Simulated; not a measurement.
**CO (carbon monoxide) at B3LYP/aug-cc-pVTZ**

Aim: the vertical ionisation energy of CO (carbon monoxide) at B3LYP/aug-cc-pVTZ, from 2 runs. 

The calculation is run with an electronic-structure code.

38 further runs of the same task are left out: 38 set aside as unsound or not needed.

**What was measured.**

NIST CCCBDB quotes, for the gas: vertical ionisation energy 14.01 eV.

How close the calculation comes is told below.

### Step 1. The structure to begin with

The species is CO (2 atoms), meant as a singlet with charge 0. SMILES: `[C-]#[O+]`. The shape is that of a PBE0-D4/def2-TZVP optimisation.

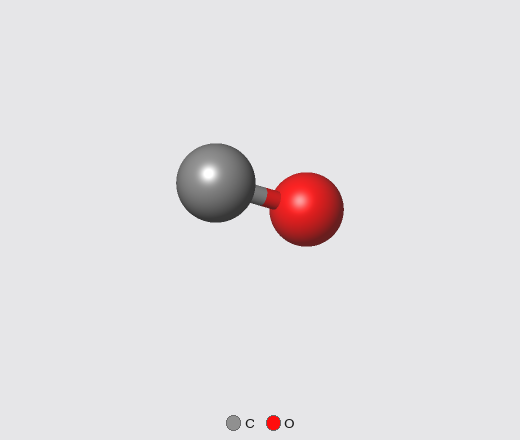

The structure, seen from a chosen angle (carbon grey, oxygen red).

### Step 2. A single-point energy at B3LYP/aug-cc-pVTZ

in.yaml reads:

```yaml
crystal:
  periodic: [false, false, false]
  atoms:
    - {symbol: C, position_ang: [0.479900, -0.155100, 0.247200]}
    - {symbol: O, position_ang: [-0.479900, 0.155100, -0.247200]}
basis:
  gaussian: {orbitals: aug-cc-pVTZ}
output: {orbitals: {seedname: orbitals}}
hamiltonian: {xc: {name: B3LYP}}
accuracy: high
```

The run is started by

```bash
dft run in.yaml --threads 1 --pin off --max-ram 3480MiB --events-out events.jsonl --progress --plain --runs-dir runs
```

Log:

```text
Warning: RAYON_NUM_THREADS=1 ignored (pool sized by the plan → 1); use --threads N
Functional definition: B3LYP
  name "B3LYP"
  parameter a0 = 0.2
  parameter ax = 0.72
  parameter ac = 0.81
  exchange = (1 - a0 - ax)*slater_x + ax*b88_x + a0*exact_x
  correlation = (1 - ac)*vwn_rpa_c + ac*lyp_c
1246 factors; integrals over basis functions are off by at most 3.0e-9 eV
mean field evaluation 1: about -3082.5875 eV, gradient 3.7e1 eV
mean field evaluation 2: about -3077.0785 eV, gradient 6.8e1 eV
mean field evaluation 4: about -3084.6492 eV, gradient 8.4e-1 eV
mean field evaluation 8: about -3084.6506 eV, gradient 2.0e-2 eV
mean field evaluation 16: about -3084.6506 eV, gradient 1.1e-7 eV
mean field -3084.65055131 eV, -113.3588169094 hartree, gradient 3.0e-9 eV, S^2 0.000000; 0 other end points of the search recorded, 0 dependent functions left out
reference -3084.65057980 eV, -113.3588179563 hartree; 7, 7 occupied and 85, 85 virtual orbitals, 1246 factors
Total energy: -3084.65057980 eV, -113.3588179563 hartree
```

Wall time 2.1 s (1 thread of Arm Neoverse V2, shared host); peak memory 0.16 GiB.

### Step 3. The doublet cation at the same level

Changes to in.yaml since step 2:

```diff
@@ -9,2 +9,4 @@
 hamiltonian: {xc: {name: B3LYP}}
+magnetization: {spin_polarized: true, initial_magnetization: 1}
+total_charge: 1
 accuracy: high
```

The run is started by

```bash
dft run in.yaml --threads 1 --pin off --max-ram 3480MiB --events-out events.jsonl --progress --plain --runs-dir runs
```

Log, shortened:

```text
Warning: RAYON_NUM_THREADS=1 ignored (pool sized by the plan → 1); use --threads N
[... 7 set-up lines as earlier in the session ...]
1246 factors; integrals over basis functions are off by at most 3.0e-9 eV
mean field evaluation 1: about -3054.4527 eV, gradient 7.2e1 eV
mean field evaluation 2: about -2946.8293 eV, gradient 1.6e2 eV
mean field evaluation 4: about -3070.4023 eV, gradient 4.2e0 eV
mean field evaluation 8: about -3070.4661 eV, gradient 1.1e-1 eV
mean field evaluation 16: about -3070.4666 eV, gradient 1.8e-6 eV
mean field -3070.46659011 eV, -112.8375659496 hartree, gradient 1.3e-8 eV, S^2 0.765159; 0 other end points of the search recorded, 0 dependent functions left out
reference -3070.46661548 eV, -112.8375668818 hartree; 7, 6 occupied and 85, 86 virtual orbitals, 1246 factors
Total energy: -3070.46661548 eV, -112.8375668818 hartree
```

It took 3.3 s on 1 thread of Arm Neoverse V2, shared host; peak memory 0.19 GiB.

### Step 4. What came out

Level: B3LYP/aug-cc-pVTZ.

| quantity | value |
| --- | --- |
| singlet CO: total energy | -113.35882 Eh |
| singlet CO: HOMO energy | -10.52 eV |
| singlet CO: LUMO energy | -1.08 eV |
| singlet CO: HOMO–LUMO gap | 9.43 eV |
| doublet cation: total energy | -112.83757 Eh |
| doublet cation: HOMO energy (highest over α and β) | -23.37 eV |
| doublet cation: LUMO energy (lowest over α and β) | -17.68 eV |
| doublet cation: ⟨S²⟩ | 0.765 |
| vertical ionisation energy (to the doublet cation) | 14.184 eV |

What this shows: Removing an electron at fixed nuclei costs 14.18 eV (1369 kJ/mol). −ε(HOMO) before ionisation, 10.52 eV, is 3.67 eV below this ionisation energy. The measured vertical value is 14.01 eV (NIST CCCBDB): this level is 0.17 eV (1.2 %) too high.
